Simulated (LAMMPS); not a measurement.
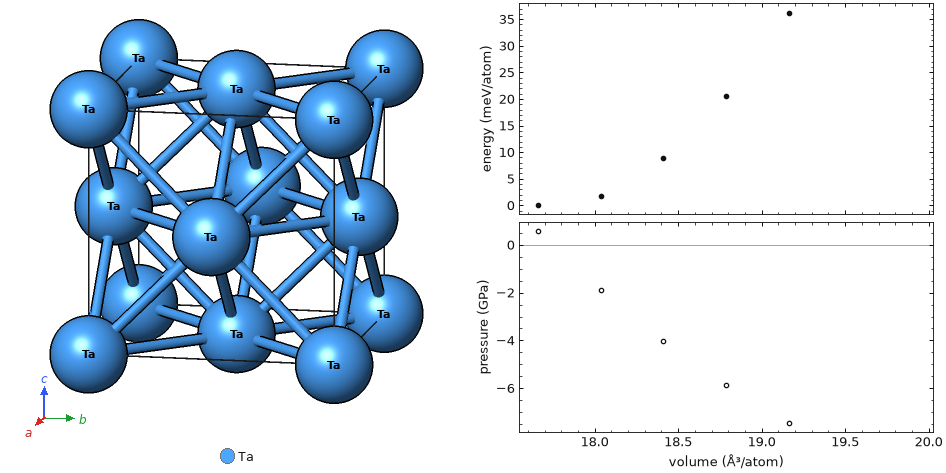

The figure shows the energy and pressure against volume for Ta, space group Fm-3m (No. 225). The conventional cell is drawn beside the plot.

Cell as given: a = 2.984 Å, b = 2.984 Å, c = 2.984 Å, α = 60.00°, β = 60.00°, γ = 60.00°; 1 atom.

Computed with LAMMPS 22 Jul 2025 update 4: interatomic potential or force field; energies at scaled volumes of the given cell, shape and fractions fixed unless a setting frees them, counted from the fit's minimum, third-order Birch-Murnaghan fit.

```csv
setting,value
method,polymorphic many-body
potentials,CuTa_eam.poly
```

The points at volume 19.54 Å³/atom and 19.92 Å³/atom are left out of the plot. What values does the calculation give there?

| volume (Å³/atom) | energy (meV/atom) | pressure (GPa) |
| --- | --- | --- |
| 19.54 | 55.26 | −8.81 |
| 19.92 | 77.46 | −10.14 |

A run of the LAMMPS calculation behind this took 0.21 s of wall time on one thread of Intel Xeon Platinum 8375C (Ice Lake). Command: `lmp -in in.lammps -log none -nocite`. The host was shared, so the time is rough.
